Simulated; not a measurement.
**From HSE06 to G0W0: MoS2 (layered bulk) (P6_3/mmc)**

Aim: the quasiparticle gap of MoS2 (layered bulk) (P6_3/mmc), starting from HSE06.

Program: an electronic-structure code. Level of theory: HSE06, then G0W0 on it, plane waves, PAW. Results are calculated unless marked as measured.

**Experimental background.**

- Gap 1.87 eV: direct gap at K (A transition); photoreflectance; 295 K; bulk crystal (commercial Bridgman-grown bulk crystal) (“Photoacoustic and modulated reflectance studies of indirect and direct band gap in van der Waals crystals”, 2017, pmc:5684221).

- Gap 1.32 eV: optical gap from UV-Vis absorption; UV-Vis absorption, Tauc plot; powder (hydrothermal flower-like powder) (“Highly Selective NH3 Sensor Based on MoS2/WS2 Heterojunction”, 2023, pmc:10305116).

- Gap 1.3 eV: indirect gap emission from PL; photoluminescence, 532 nm excitation; 300 K; bulk crystal (natural single crystal) (“Multiwavelength excitation Raman Scattering Analysis of bulk and 2 dimensional MoS2: Vibrational properties of atomically thin MoS2 layers”, 2015, arxiv:1506.03228).

Most raw output is cut from this account.

In doubt: masses and optical values from hybrid runs of this build are listed as unsure, which bears on the screening that GW takes from such a start.

### 1. Starting point

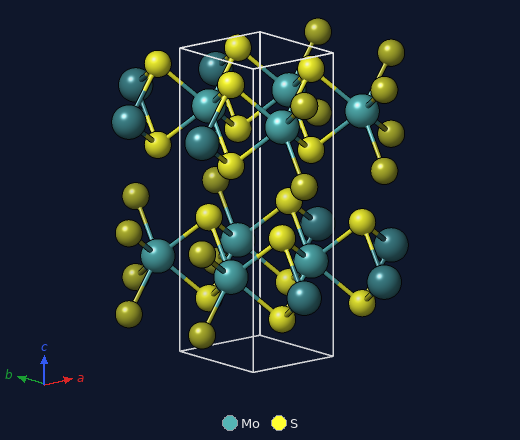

The cell as given, from a free direction (molybdenum teal, sulfur yellow). 2×2×1 cells are drawn. Some periodic images of atoms are drawn too.

The structure was relaxed with PBEsol-D3(BJ). The runs that relaxed it are not among those shown.

The logs state that the PAW files were generated under PBE.

### 2. HSE06 levels on the mesh and at listed points

HSE06 mixes in a quarter of exact exchange at short range.

This step: DFT, HSE06, plane waves, PAW; PAW set soft_1.

File input.yaml:

```yaml
crystal:
  lattice:
    - [3.1090582659, 0.0, 0.0]
    - [-1.5545291329, 2.6925234401, 0.0]
    - [0.0, 0.0, 11.7111663891]
  atoms:
    - { symbol: Mo, position: [0.3333333333, 0.6666666667, 0.25] }
    - { symbol: S, position: [0.6666666667, 0.3333333333, 0.3834849812] }
    - { symbol: S, position: [0.6666666667, 0.3333333333, 0.1165150188] }
    - { symbol: Mo, position: [0.6666666667, 0.3333333333, 0.75] }
    - { symbol: S, position: [0.3333333333, 0.6666666667, 0.8834849812] }
    - { symbol: S, position: [0.3333333333, 0.6666666667, 0.6165150188] }
kpoints:
  mp_grid: { grid: [6, 6, 2] }
  band_path:
    path:
      - [0.0, 0.0, 0.0]
      - [0.5, 0.0, 0.0]
      - [0.33333333, 0.33333333, 0.0]
      - [0.0, 0.0, 0.5]
      - [0.5, 0.0, 0.5]
      - [0.33333333, 0.33333333, 0.5]
      - [0.1666666667, 0.1666666667, 0.0]
    npoints: 1
hamiltonian:
  xc: hse06
  pseudopotentials: { kind: paw, paw: { folder: soft_1 } }
scf:
  occupations: { method: fixed }
  n_extra_bands: 6
output:
  eigenvalues: true
```

Run with:

```bash
$ dft run input.yaml --threads 3 --pin off --max-ram 92160MiB --backend cuda --events-out ev --progress --plain --runs-dir out --devices 1 --max-vram 13GiB
```

It took 14 s on 1 × NVIDIA H100 80GB HBM3 (shared by 6 runs) with 3 threads of AMD EPYC 7R13 (Zen 3), shared host; peak memory 1.3 GiB; 24 s of CPU time.

This step gave:

| Quantity | Value |
| --- | --- |
| gap | 1.114 eV |
| valence top at | Γ |
| conduction bottom at | k = (0.167, 0.167, 0.000) |
| least direct gap | 2.286 eV |
| exact-exchange fraction | 0.25 |

Over mesh and listed points the gap is 1.114 eV, from k = Γ to k = (0.167, 0.167, 0.000). The least direct gap found is 2.286 eV, at k = (0.333, 0.333, 0.000).

### 3. G0W0 on the 9×9×2 mesh

G0W0 replaces the xc potential by a self-energy built once from the orbitals of the start. Levels are corrected in the window of bands that the input names, at points of the mesh.

This step: G0W0 on HSE06, plane waves, PAW; PAW set soft_1.

input.yaml, the sections that differ from step 2:

```yaml
kpoints:
  mp_grid: { grid: [9, 9, 2] }
scf:
  occupations: { method: fixed }
gw:
  n_empty_bands: 190
  ecut_chi: 90
  qp_bands: [v2, c2]
  qp_kpoints: band_edges
  screening: { model: contour_deformation }
# crystal, hamiltonian: as in step 2
# output: removed
```

Run time: 77 s. Hardware: 1 × NVIDIA H100 80GB HBM3 (shared by 6 runs) with 3 threads; peak memory 2.1 GiB.

This step gave:

- bands summed: 216
- RPA ε∞ on this mesh (eigenvalues): 6.608, 12.34, 12.34
- plane waves in the screening matrix: 205
- q-points in the mesh: 162
- G0W0 gap over the corrected points: 1.181 eV
- k of the valence top: 0, 0, 0
- k of the conduction bottom: 0.1111, 0.2222, 0
- starting gap on the mesh: 1.217 eV
- Z at the valence top: 0.7771
- Z at the conduction bottom: 0.7831
- least direct G0W0 gap over the corrected points: 2.342 eV

Over 16 of 24 irreducible mesh points the G0W0 gap is 1.181 eV, from k = Γ to k = (0.111, 0.222, 0.000). The HSE06 gap of this run on the mesh is 1.217 eV. The two states that bound the G0W0 gap lie that far apart at the start, so the correction of the gap is 1.181 − 1.217 = −0.036 eV. The start of this run differs from the step before in mesh (6×6×2 and 9×9×2).

Labels follow the order of the start: v1 is the top filled band, c1 the lowest empty one; levels that stay degenerate share a row, the window can cut a multiplet, doubted levels are not marked in this list, bands outside the window were not corrected, and the list may be a part of the corrected levels. Levels before and after the correction, in eV, zero at the valence-band top of each column:

|  | conduction bottom | valence top |
| --- | --- | --- |
| HSE06 | 1.22 | 0.00 |
| G0W0 | 1.18 | 0.00 |

|  | level | occupation | energy (eV) |
| --- | --- | --- | --- |
| HSE06 | Γ v2 | 2 | -1.187 |
| HSE06 | Γ v1 | 2 | 0.000 |
| HSE06 | Γ c1-c2 | 0 | 2.748 |
| HSE06 | (0.111 0.222 0) v2 | 2 | -1.983 |
| HSE06 | (0.111 0.222 0) v1 | 2 | -1.894 |
| HSE06 | (0.111 0.222 0) c1 | 0 | 1.217 |
| HSE06 | (0.111 0.222 0) c2 | 0 | 2.225 |
| G0W0 | Γ v2 | 2 | -1.299 |
| G0W0 | Γ v1 | 2 | 0.000 |
| G0W0 | Γ c1-c2 | 0 | 2.721 |
| G0W0 | (0.111 0.222 0) v2 | 2 | -1.900 |
| G0W0 | (0.111 0.222 0) v1 | 2 | -1.802 |
| G0W0 | (0.111 0.222 0) c1 | 0 | 1.181 |
| G0W0 | (0.111 0.222 0) c2 | 0 | 2.221 |

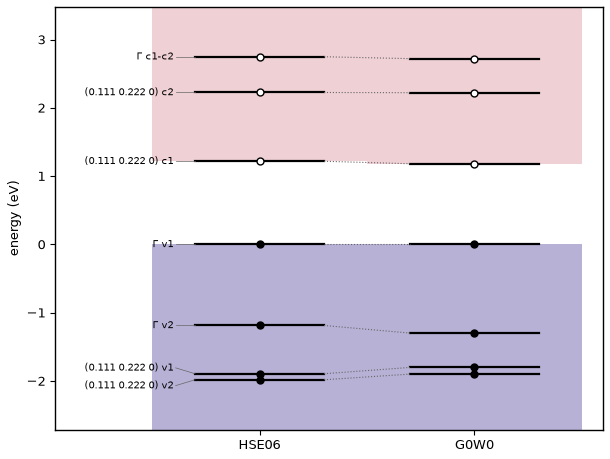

Levels before and after the correction. Shaded: valence and conduction bands. Filled marks are occupied levels, open marks empty ones.

The parts of the quasiparticle energy for the two states that bound the G0W0 gap, in eV on the run's own scale (QP = start + Σx + Σc − Vxc, with Σc at the quasiparticle energy):

| edge | k | band | start | Σx | Σc | Vxc | Z | QP |
| --- | --- | --- | --- | --- | --- | --- | --- | --- |
| valence top | Γ | 26 | 12.223 | −19.825 | 0.712 | −19.456 | 0.777 | 12.567 |
| conduction bottom | (0.111, 0.222, 0.000) | 27 | 13.441 | −13.502 | −3.631 | −17.439 | 0.783 | 13.748 |

For a hybrid start, Vxc holds its share of exact exchange.

### 4. Side by side

Each gap is the least one over the points named; times are wall times on shared hosts, not benchmarks. A G0W0 time includes the run's own self-consistent start. Runs with listed points see these and the mesh alone, so an edge that moves elsewhere is missed.

| level | mesh | files, cutoff | bands summed, screening | points | gap (eV) | valence top | conduction bottom | least direct gap (eV) | time |
| --- | --- | --- | --- | --- | --- | --- | --- | --- | --- |
| HSE06 | 6×6×2 | soft_1 PAW, 420 eV | - | mesh and listed points | 1.114 | Γ | (0.167, 0.167, 0.000) | 2.286 | 14 s |
| G0W0@HSE06 | 9×9×2 | soft_1 PAW, 420 eV | 216, 90 eV | 16 of 24 irreducible mesh points | 1.181 | Γ | (0.111, 0.222, 0.000) | 2.342 | 77 s |

Computed less measured, in eV, for the reports listed at the start; nothing is added to the computed values:

| row | computed (eV) | 1.87 eV (2017) | 1.32 eV (2023) | 1.3 eV (2015) |
| --- | --- | --- | --- | --- |
| HSE06, gap | 1.114 | −0.756 | −0.206 | −0.186 |
| G0W0@HSE06, gap | 1.181 | −0.689 | −0.139 | −0.119 |
| G0W0@HSE06, least direct gap | 2.342 | +0.472 | +1.022 | +1.042 |

### 5. What came out

* HSE06 gap over mesh and listed points: 1.114 eV, from k = Γ to k = (0.167, 0.167, 0.000)
* G0W0@HSE06 gap over 16 of 24 irreducible mesh points: 1.181 eV, from k = Γ to k = (0.111, 0.222, 0.000)
* GW settings: 9×9×2 mesh, 190 empty bands, screening to 90 eV, PAW set soft_1 files
* known limits: finite bands, screening cutoff and k mesh; no spin-orbit coupling in G0W0

Over 16 of 24 irreducible mesh points the G0W0 gap is 1.181 eV, from k = Γ to k = (0.111, 0.222, 0.000). The HSE06 gap of this run on the mesh is 1.217 eV. The two states that bound the G0W0 gap lie that far apart at the start, so the correction of the gap is 1.181 − 1.217 = −0.036 eV. The valence state moves by 12.567 − 12.223 = +0.344 eV and the conduction state by 13.748 − 13.441 = +0.307 eV, on the run's own scale; how far single levels stand from their limit in bands is not shown. Over mesh and listed points, HSE06 puts the conduction bottom at k = (0.167, 0.167, 0.000), where no G0W0 correction was computed. The G0W0 gap over the whole zone is therefore not known from this run; at its settings it can only be equal to or under the 1.181 eV found, and no correction is carried over from another point. For the start itself the gap is 1.114 eV over mesh and listed points and 1.217 eV on the mesh of the G0W0 run, in runs that differ in mesh (6×6×2 and 9×9×2). No second run with other bands and screening cutoff is shown, so the distance to the basis limit is not known. On another start, G0W0@PBEsol runs of this series (9×9×2 mesh, soft_1 PAW; not shown as steps) give 0.937 eV with 129 bands and 60 eV and 1.035 eV with 434 bands and 150 eV. G0W0 on other starts in this series, not shown as steps and not all at these settings: 0.937 eV on PBEsol (9×9×2, soft_1 PAW, 129 bands, 60 eV). Two runs of this series at another level, not shown as steps, test spin-orbit coupling. PBEsol+SOC against PBEsol: 0.541 − 0.545 = −0.004 eV, with the same mesh, set of files (read in its fully relativistic form for the spin-orbit run) and cutoff, and both edges at the same k points. The spin-orbit run sees mesh and listed points alone, so its gap is an upper bound: the coupling can move an edge off these points, and the change over the zone, its sign included where it is small, is not known. What spin-orbit coupling does to the G0W0 levels was not computed, so no sum with the G0W0 gap is formed. Against experiment, G0W0@HSE06 at 1.181 eV lies −0.689 eV from 1.87 eV (2017), −0.139 eV from 1.32 eV (2023) and −0.119 eV from 1.3 eV (2015). The reports themselves run from 1.3 eV to 1.87 eV. The differences hold parts that these runs do not separate: finite bands, cutoffs and mesh, points of the zone that were not corrected, the start of G0W0, spin-orbit coupling missing from it, static nuclei, no electron-hole attraction, a cell that is not a measured one, and what each experiment reads as the gap. How much each gives is not known from the steps shown. The G0W0 runs are scalar-relativistic. No pair of G0W0 runs that differ in the mesh alone is shown (9×9×2 is a supercell whose nearest images lie 23 Å apart), so the error from the mesh is not known here. G0W0 is shown with one set of atomic data (soft_1 PAW), so the error from the files is not known here.

[Paths, hosts, dates, memory and timing lines, banners, echoed tables and standing remarks are left out of the program output.]

[Logs are printed without paths, hosts, clocks, repeated set-up lines and the standing remarks that a program may print on its own settings, such as how far it seeks lower states.]

[Runs of the session that timed out or met a known fault of the program may be left out.]

[Cells called generated may have been cut or substituted from an entry of the Crystallography Open Database or the Materials Project.]

[Hosts, paths, dates, database ids (printed as entryN), source tags and the programs' standing remarks are cut or masked in the printed files.]

[Where an RPA ε∞ is given, it is that of the G0W0 mesh and is not shown converged in it. Names of k-points follow the symmetry that the program found, which can be lower than the space group named. Band edges on a path are those of the sampled points; other points can move an edge, and change direct to indirect where valleys lie close.]

[Hybrid gaps are those of their k-mesh and are not shown converged in it.]
